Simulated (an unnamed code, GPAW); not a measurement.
# PtSeO (model structure) sheet: optical absorption, part 2 of 2

Aim: how much light one layer of PtSeO (model structure) absorbs, and at which energies. The cell was made here by substitution or stacking, whether or not such a phase is known. The cell is first relaxed with the unnamed code.

GPAW 26.7.0; DFT, RPBE, plane-wave PAW (GPAW data sets), scalar-relativistic, RPA, optical limit.

So far: The starting structure; Relaxation.

## Step 3: Ground state

The self-consistent density comes first; it also tells whether there is a gap, which decides the occupations and the need for a Drude term.

This step: DFT, RPBE, plane-wave PAW (GPAW data sets), scalar-relativistic, ground state (GPAW 26.7.0).

The cell differs from the one that the last finished run ended in (c 28.391 → 18.543 Å).

gs.py

```python
from ase import Atoms
from ase.dft.bandgap import bandgap
from gpaw import GPAW, PW, FermiDirac

atoms = Atoms(['Pt', 'Se', 'O'],
              cell=[[3.509627287908, -0.000000003080, 0.000000000000],
                    [-1.754813641287, 3.039426390683, 0.000000000000],
                    [0.000000000000, 0.000000000000, 18.542752830000]],
              scaled_positions=[[0.333333333333, 0.666666666667, 0.490654627400],
                                [0.000000000000, 0.000000000000, 0.560753885800],
                                [0.666666666667, 0.333333333333, 0.439246114200]],
              pbc=[True, True, False])
atoms.calc = GPAW(mode=PW(450), xc='RPBE', kpts={'size': (7, 7, 1), 'gamma': True},
                  occupations=FermiDirac(0.05), maxiter=150, txt='gs.txt')
print('energy (eV)', atoms.get_potential_energy())
print('Fermi level (eV)', atoms.calc.get_fermi_level())
print('valence electrons', atoms.calc.get_number_of_electrons())
print('gap (eV)', bandgap(atoms.calc, output=None)[0])
print('direct gap (eV)', bandgap(atoms.calc, direct=True, output=None)[0])
atoms.calc.write('gs.gpw')
```

The run is started by

```sh
$ OMP_NUM_THREADS=1 python gs.py
```

Numbers of over 12 decimals in the logs are rounded to 6 here.

Log:

```text
__  _  _
 | _ |_)|_||  |
 |__||  | ||/\| - 26.7.0

Versions:
  Python: 3.12.14
  ASE:    3.29.0
  Numpy:  2.5.5
  Scipy:  1.18.1
  Libxc:  7.0.0

Input parameters:
  mode=PW(ecut=450.000000),
  kpts=MonkhorstPack(size=(7, 7, 1), gamma=True),
  maxiter=150,
  occupations=Occupations(name='fermi-dirac', width=0.05, fixmagmom=False),
  xc=XC(name='RPBE')

Diagonalizing LCAO Hamiltonian
Converting LCAO to pw mode

       Se
         Pt
            O

Atoms  # Å, Bohr magnetons
|   | symbol |        x |        y |         z |    initial magnetic moments |
| 0 |     Pt | 0.000000 | 2.026284 |  9.098087 | ( 0.0000,  0.0000,  0.0000) |
| 1 |     Se | 0.000000 | 0.000000 | 10.397921 | ( 0.0000,  0.0000,  0.0000) |
| 2 |      O | 1.754814 | 1.013142 |  8.144832 | ( 0.0000,  0.0000,  0.0000) |

Unit cell  # Å
| periodic |         x |         y |         z |   lengths |     angles |
|      yes |  3.509627 | -0.000000 |  0.000000 |  3.509627 |  90.000000 |
|      yes | -1.754814 |  3.039426 |  0.000000 |  3.509627 |  90.000000 |
|       no |  0.000000 |  0.000000 | 18.542753 | 18.542753 | 120.000000 |

Number of symmetries: 6
Symmetry operations  # r_c * U_cc + t_c -> r_c
|   | kind |            matrix            |
| 0 |  σ   |  1, 1, 0,  0,-1, 0,  0, 0, 1 |
| 1 |  E   |  1, 0, 0,  0, 1, 0,  0, 0, 1 |
| 2 |  C3  |  0, 1, 0, -1,-1, 0,  0, 0, 1 |
| 3 |  σ   |  0,-1, 0, -1, 0, 0,  0, 0, 1 |
| 4 |  σ   | -1, 0, 0,  1, 1, 0,  0, 0, 1 |
| 5 |  C3  | -1,-1, 0,  1, 0, 0,  0, 0, 1 |

BZ-sampling:
  Number of BZ points: 49
  Number of IBZ points: 8

  Monkhorst-Pack size: [7, 7, 1]
  Monkhorst-Pack shift: [0, 0, 0]

K-points  # in reciprocal-cell coordinates
|   |                                coordinates |     weight |
| 0 | (  0.00000000,   0.00000000,   0.00000000) | 0.02040816 |
| 1 | (  0.14285714,   0.00000000,   0.00000000) | 0.12244898 |
| 2 | (  0.28571429,  -0.14285714,   0.00000000) | 0.12244898 |
| 3 | (  0.28571429,   0.00000000,   0.00000000) | 0.12244898 |
| 4 | (  0.42857143,  -0.14285714,   0.00000000) | 0.24489796 |
| 5 | (  0.42857143,   0.00000000,   0.00000000) | 0.12244898 |
| 6 | (  0.42857143,   0.28571429,   0.00000000) | 0.12244898 |
| 7 | (  0.42857143,   0.42857143,   0.00000000) | 0.12244898 |

Plane wave coefficients: 4326
Cutoff: 450.000000 eV

Spin-components: 1 (collinear spins)
Bands:           20
Projectors:      16
Spin-degeneracy: 2
Datatype:        complex128

Parallelization:
  kpt:    1
  domain: 1
  band:   1

Density:
  Valence electrons: 28.0
  Components: 1
  Grid points: [18 18 96]
  Charge: 0.0  # |e|

Potential:
  Grid points: [18 18 96]

species:
  Pt:
    name:    Platinum
    id:
    Z:       78.0
    valence: 16
    core:    62
    charge:  0.0  # [|e|]
    compensation charges:
      type: gauss
      rc: 0.41  # [Å]
      lmax: 2
    cutoffs:
      filter: 2.26  # [Å]
      core: 2.26  # [Å]
    projectors
    | kind |    occ | energy [eV] | rcut [Å] |
    |   6s |  1.000 |      -5.516 |    1.307 |
    |   5p |  6.000 |     -55.971 |    1.371 |
    |   6p |  0.000 |      -0.856 |    1.371 |
    |   5d |  9.000 |      -6.087 |    1.307 |
    |    s |        |      21.695 |    1.307 |
    |    d |        |      21.125 |    1.307 |

    Using partial waves for Pt as LCAO basis

  Se:
    name:    Selenium
    id:
    Z:       34.0
    valence: 6
    core:    28
    charge:  0.0  # [|e|]
    compensation charges:
      type: gauss
      rc: 0.27  # [Å]
      lmax: 2
    cutoffs:
      filter: 1.77  # [Å]
      core: 2.67  # [Å]
    projectors
    | kind |    occ | energy [eV] | rcut [Å] |
    |   4s |  2.000 |     -17.221 |    0.847 |
    |   4p |  4.000 |      -6.481 |    1.005 |
    |    s |        |       9.991 |    0.847 |
    |    p |        |      20.730 |    1.005 |
    |    d |        |       0.000 |    0.847 |

    Using partial waves for Se as LCAO basis

  O:
    name:    Oxygen
    id:
    Z:       8.0
    valence: 6
    core:    2
    charge:  0.0  # [|e|]
    compensation charges:
      type: gauss
      rc: 0.21  # [Å]
      lmax: 2
    cutoffs:
      filter: 1.17  # [Å]
      core: 0.83  # [Å]
    projectors
    | kind |    occ | energy [eV] | rcut [Å] |
    |   2s |  2.000 |     -24.041 |    0.688 |
    |   2p |  4.000 |      -8.984 |    0.598 |
    |    s |        |       3.170 |    0.688 |
    |    p |        |      18.228 |    0.598 |
    |    d |        |       0.000 |    0.619 |

    Using partial waves for O as LCAO basis

Reference energy: -568542.604006  # eV

eigensolver:
  PPCG
  Converge bands: occupied
  niter=2

density mixing:
  MSR1-Mixer
  Pratt-step length: 0.05
  Maximum mixing coefficient: 0.75
  Old densities: 10
  SVD Regularization: 0.005
  Good broyden scale: 1.0
  Trust region scale: 1.0
  Backstep threshold: 4.0
  History deletion threshold: 6.0
  Fourier metric: weight=20.0, sigma=0.015

occupation numbers:
  Fermi-Dirac:
    width: 0.0500  # eV

poisson solver:
  ecut: 3600.000000  # eV

xc functional:
  name: RPBE with 2 nearest neighbor stencil

convergence criteria:
- Maximum [total energy] change in last 3 cyles: 0.0005 eV / valence electron
- Maximum integral of absolute [dens]ity change: 0.0001 electrons / valence electron
- Maximum integral of absolute [eigenst]ate change: 4e-08 eV^2 / valence electron
maximum number of iterations: 150

SCF iterations
|iter     |      energy | eigst |  dens |
|iter:   1||  -16.741262 | +0.11 |       |
|iter:   2||  -15.504065 | -1.41 | -0.95 |
|iter:   3||  -13.933964 | -0.77 | -1.02 |
|iter:   4||  -13.991892 | -1.13 | -1.41 |
|iter:   5||  -13.673000 | -1.62 | -1.39 |
|iter:   6||  -13.671972 | -2.34 | -1.69 |
|iter:   7||  -13.653580 | -2.62 | -1.99 |
|iter:   8||  -13.652215 | -3.53 | -2.44 |
|iter:   9||  -13.652287c| -4.24 | -3.28 |
|iter:  10||  -13.652300c| -4.71 | -3.83 |
|iter:  11||  -13.652302c| -5.17 | -4.19c|
|iter:  12||  -13.652302c| -5.64 | -4.67c|
|iter:  13||  -13.652302c| -6.09 | -5.16c|
|iter:  14||  -13.652302c| -6.58 | -5.87c|
|iter:  15||  -13.652302c| -7.06 | -6.26c|
|iter:  16||  -13.652302c| -7.53c| -6.55c|

Converged in 16 steps
Energy contributions relative to reference atoms: (reference = -568542.604006)

Energy contributions:
  Kinetic:          -3.602794
  Coulomb:           1.105568
  Zero:             -0.573471
  External:          0.000000
  Xc:              -10.581600
  Entropy:          -0.000012
  Spinorbit:         0.000000
  ----------------------------
  Free energy:     -13.652308
  Extrapolated:    -13.652302

dipole moment: (-8.803398, -9.806759, 0.200250)  # |e|*Ang

Fermi level: -2.486
Eigenvalues  # (at kpt = [0.000, 0.000, 0.000])
| band index |      eig [eV] | occ [0-2] |
|          0 |       -55.943 |     2.000 |
|        ... |               |           |
|          6 |        -8.528 |     2.000 |
|          7 |        -8.275 |     2.000 |
|          8 |        -5.772 |     2.000 |
|          9 |        -5.771 |     2.000 |
|         10 |        -4.590 |     2.000 |
|         11 |        -3.735 |     2.000 |
|         12 |        -3.735 |     2.000 |
|         13 |        -3.407 |     2.000 |
|         14 |         0.024 |     0.000 |
|         15 |         0.024 |     0.000 |
|         16 |         1.087 |     0.000 |
|         17 |         2.498 |     0.000 |
|         18 |         3.200 |     0.000 |
|         19 |         3.934 |     0.000 |

Gap: 1.023 eV
Transition (v -> c):
  (s=0, k=2, n=13, [0.29, -0.14, 0.00]) -> (s=0, k=6, n=14, [0.43, 0.29, 0.00])
Direct/indirect transitions are different
Direct gap: 1.351 eV
Transition at: (s=0, k=6, n=13, [0.43, 0.29, 0.00])
vacuum-level: 3.159  # V

--- standard output ---
energy (eV) -13.652302
Fermi level (eV) -2.485847
valence electrons 28.0
gap (eV) 1.022562
direct gap (eV) 1.351174
```

Read-outs, printed or worked out from the files:

| Quantity | Value |
| --- | --- |
| energy | -13.65 eV |
| Fermi energy | -2.486 eV |
| gap on the k-mesh | 1.023 eV |
| direct gap on the mesh | 1.351 eV |
| electrons | 28 |

There is a gap, 1.02 eV on this mesh (points off the mesh can give less), so no carriers' term is needed.

## Step 4: Bands for the response

The response needs many more empty bands than the density does.

This step: DFT, RPBE, plane-wave PAW (GPAW data sets), scalar-relativistic, bands at fixed density (GPAW 26.7.0).

nscf.py

```python
from ase.dft.bandgap import bandgap
from gpaw import GPAW, FermiDirac

calc = GPAW('gs.gpw').fixed_density(kpts={'size': (24, 24, 1), 'gamma': True}, nbands=55, convergence={'bands': 49},
                                    occupations=FermiDirac(0.001), txt='nscf.txt')
print('gap (eV)', bandgap(calc, output=None)[0])
print('direct gap (eV)', bandgap(calc, direct=True, output=None)[0])
print('top band over the Fermi level (eV)', min(calc.get_eigenvalues(kpt=k)[48] for k in range(len(calc.get_ibz_k_points()))) - calc.get_fermi_level())
calc.write('full.gpw', mode='all')
```

The run is started by

```sh
$ OMP_NUM_THREADS=1 python nscf.py
```

Log:

```text
Diagonalizing LCAO Hamiltonian
Converting LCAO to pw mode
convergence criteria:
- Maximum integral of absolute [eigenst]ate change: 4e-08 eV^2 / valence electron
maximum number of iterations: 150

SCF iterations
|iter     |      energy | eigst |  dens |
|iter:   1||             | +3.43 |       |
|iter:   2||             | +2.01 |       |
|iter:   3||             | +1.01 |       |
|iter:   4||             | -0.20 |       |
|iter:   5||             | -1.26 |       |
|iter:   6||             | -2.17 |       |
|iter:   7||             | -2.97 |       |
|iter:   8||             | -3.74 |       |
|iter:   9||             | -4.46 |       |
|iter:  10||             | -5.12 |       |
|iter:  11||             | -5.73 |       |
|iter:  12||             | -6.28 |       |
|iter:  13||             | -6.88 |       |
|iter:  14||             | -7.42c|       |
SCF steps: 14
  __  _  _
 | _ |_)|_||  |
 |__||  | ||/\| - 26.7.0

Versions:
  Python: 3.12.14
  ASE:    3.29.0
  Numpy:  2.5.5
  Scipy:  1.18.1
  Libxc:  7.0.0

Input parameters:
  mode=PW(ecut=450.000000),
  convergence={'bands': 49},
  gpts=array([18, 18, 96]),
  kpts=MonkhorstPack(size=(24, 24, 1), gamma=True),
  maxiter=150,
  nbands=55,
  occupations=Occupations(name='fermi-dirac', width=0.001, fixmagmom=False),
  parallel={},
  xc=XC(name='RPBE')

--- standard output ---
gap (eV) 0.903886
direct gap (eV) 1.307110
top band over the Fermi level (eV) 19.423400
```

Numbers from this step:

```
gap on the k-mesh      : 0.9039 eV
direct gap on the mesh : 1.307 eV
```

## Step 5: Dielectric function, RPA

Transitions between filled and empty bands, summed over the zone, give the optical response, so mesh, band count and broadening shape it.

The induced potential is part of this response.

This step: DFT, RPBE, plane-wave PAW (GPAW data sets), scalar-relativistic, RPA, optical limit (GPAW 26.7.0).

df.py

```python
from gpaw.response.df import DielectricFunction

df = DielectricFunction('full.gpw', frequencies={'type': 'nonlinear', 'domega0': 0.03, 'omega2': 8},
                        ecut=80,
                        eta=0.1,
                        nbands=49,
                        truncation='2D',
                        txt='df.txt')
for direction in ['x', 'z']:
    df.get_polarizability(xc='RPA', direction=direction, filename=f'df_{direction}.csv')
```

The run is started by

```sh
$ OMP_NUM_THREADS=1 python df.py
```

Log:

```text
Using integrator: PointIntegrator
NonLinearFrequencyDescriptor(from 0.000 to 75.754 eV, 514 points)
Nonperiodic BCs:  [False False  True]
Using integrator: PointIntegrator
NonLinearFrequencyDescriptor(from 0.000 to 75.754 eV, 514 points)
Nonperiodic BCs:  [False False  True]

Calculating chi0 body with:
    Ground state adapter containing:
    Number of spins: 1
    Number of kpoints: 576
    Number of irreducible kpoints: 61
    Number of completely occupied states: 14
    Number of partially occupied states: 14

    Linear response parametrization:
    q_c: [0.0, 0.0, 0.0]
    Number of frequency points: 514
    Planewave cutoff: 80.0
    Number of bands: 49
    Number of planewaves: 345
    Broadening (eta): 0.1

Integrating chi0 body.

Symmetries of q_c:
    Direct symmetries (Uq -> q): 6
    Indirect symmetries (TUq -> q): 6
In total 12 allowed symmetries.

61 groups of equivalent kpoints. 89.409722% reduction.

Integral kind: spectral function

Calculating chi0 optical extensions with:
    Ground state adapter containing:
    Number of spins: 1
    Number of kpoints: 576
    Number of irreducible kpoints: 61
    Number of completely occupied states: 14
    Number of partially occupied states: 14

    Linear response parametrization:
    Number of frequency points: 514
    Planewave cutoff: 80.0
    Number of bands: 49
    Number of planewaves: 345
    Broadening (eta): 0.1
Integrating chi0 head and wings.

Symmetries of q_c:
    Direct symmetries (Uq -> q): 6
    Indirect symmetries (TUq -> q): 6
In total 12 allowed symmetries.

61 groups of equivalent kpoints. 89.409722% reduction.

Integral kind: spectral function wings
```

Numbers from this step:

```
static polarisability along x : 5.090 Å
strongest absorbance peak     : 3.578 eV
peak absorbance               : 11.00 %
```

The absorbance of the free sheet, E ∥ x has structure finer than the step of the table below, so its rows give means over 1 eV, whole bins alone (the curve runs from 0 to 19.3 eV). Peaks (eV: height): 1.6: 4.49, 3.6: 11.0, 4.6: 8.94, 6.3: 8.88, 7.8: 9.49, 13.0: 6.75.

Values under the direct gap are tails of Lorentzian lines. Absorbance of the free sheet, E ∥ x against photon energy; means over each step:

```
photon energy (eV)  absorbance of the free sheet, E ∥ x (%)
                 1                                    0.839
                 2                                     5.43
                 3                                     10.4
                 4                                     8.65
                 5                                     5.94
                 6                                     5.93
                 7                                     7.48
                 8                                     8.86
                 9                                     5.62
                10                                     5.28
                11                                     4.64
                12                                     4.86
                13                                     6.27
                14                                     5.85
                15                                     5.07
                16                                     4.51
                17                                     4.68
                18                                     4.50
```

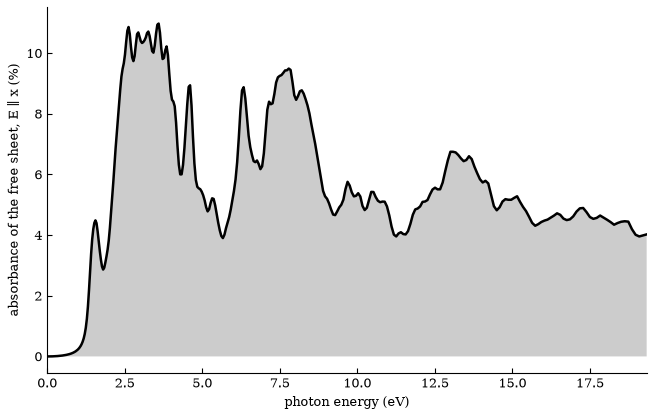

Absorbance of the free sheet, E ∥ x against photon energy.

The Im polarisability per area has structure finer than the step of the table below, so its rows give means over 1 eV, whole bins alone (the curve runs from 0 to 19.3 eV). Peaks (eV: height): E ∥ x 1.5: 4.76, 2.6: 7.34, 4.6: 3.37, 6.3: 2.42; E ∥ z 1.7: 0.0896, 17.0: 0.256.

Values under the direct gap are tails of Lorentzian lines. Im polarisability per area against photon energy; means over each step:

```csv
photon energy (eV),E ∥ x (Å),E ∥ z (Å)
1,1.04,0.0178
2,4.43,0.0640
3,6.14,0.0322
4,3.81,0.0308
5,2.02,0.0333
6,1.64,0.0845
7,1.81,0.0982
8,1.92,0.105
9,1.05,0.101
10,0.878,0.112
11,0.698,0.152
12,0.668,0.153
13,0.808,0.169
14,0.700,0.180
15,0.560,0.179
16,0.464,0.207
17,0.454,0.235
18,0.412,0.241
```

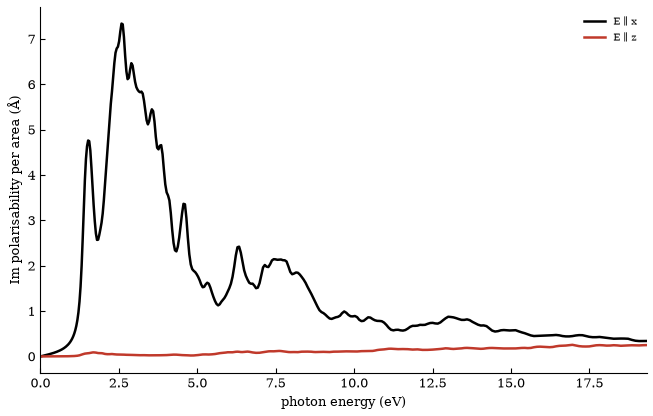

Im polarisability per area against photon energy.

The Re polarisability per area by photon energy:

| photon energy (eV) | E ∥ x (Å) | E ∥ z (Å) |
| --- | --- | --- |
| 0 | 5.09 | 0.326 |
| 1 | 6.27 | 0.346 |
| 2 | 6.32 | 0.284 |
| 3 | 1.20 | 0.287 |
| 4 | -1.43 | 0.311 |
| 5 | -0.915 | 0.335 |
| 6 | 0.457 | 0.340 |
| 7 | 0.268 | 0.324 |
| 8 | -0.712 | 0.296 |
| 9 | -0.883 | 0.301 |
| 10 | -0.568 | 0.312 |
| 11 | -0.573 | 0.328 |
| 12 | -0.257 | 0.290 |
| 13 | -0.274 | 0.292 |
| 14 | -0.500 | 0.284 |
| 15 | -0.444 | 0.292 |
| 16 | -0.401 | 0.298 |
| 17 | -0.370 | 0.272 |
| 18 | -0.409 | 0.275 |
| 19 | -0.409 | 0.283 |

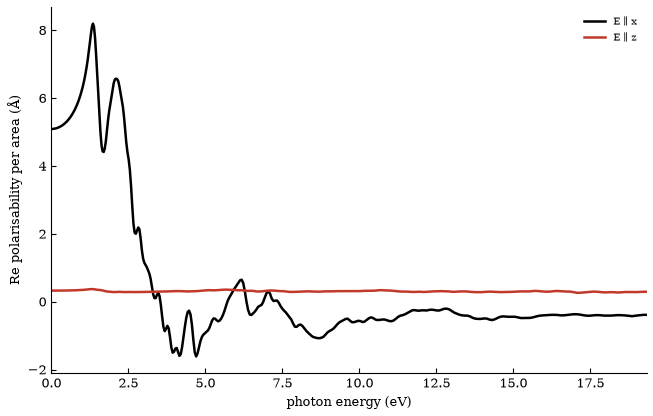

Re polarisability per area against photon energy.

## Step 6: Outcome

```yaml
static_polarisability_along_x: 5.09 Å
strongest_absorbance_peak: 3.58 eV
peak_absorbance: 11.0 %
```

In words: At this level (RPBE, RPA) the PtSeO sheet has a static in-plane polarisability of 5.09 Å and absorbs 7.4 % of green light at normal incidence. In the base run the highest peak of the absorbance is 11.0 % of normally incident light, at 3.58 eV (E ∥ x, up to 19 eV). On the mesh the gap is 0.90 eV and the least direct gap 1.31 eV, so on this mesh the band edges lie at different points. Excitons and phonon-assisted transitions are missing; RPBE gaps are as a rule too small, which pulls the onset down and the polarisability up. Spin-orbit coupling is left out although heavy atoms are present. The sum runs over mesh points, so small or evenly spaced maxima can still be ripples of the mesh. The curves end at 19 eV, about where the summed bands run out. GPAW gives the polarisability directly, with the Coulomb interaction cut off across the sheet. In this version of GPAW the matrix elements of the optical limit are incomplete, which can lower ε − 1 by up to a tenth where first-row anions or d states rule, and shift it by more in d metals.

[Machine, clock and banner lines and Python warnings are left out of the logs.]

[Logs are printed without paths, hosts, clocks, repeated set-up lines and the standing remarks that a program may print on its own settings, such as how far it seeks lower states.]

[Hosts, paths, dates, database ids (printed as entryN), source tags and the programs' standing remarks are cut or masked in the printed files.]
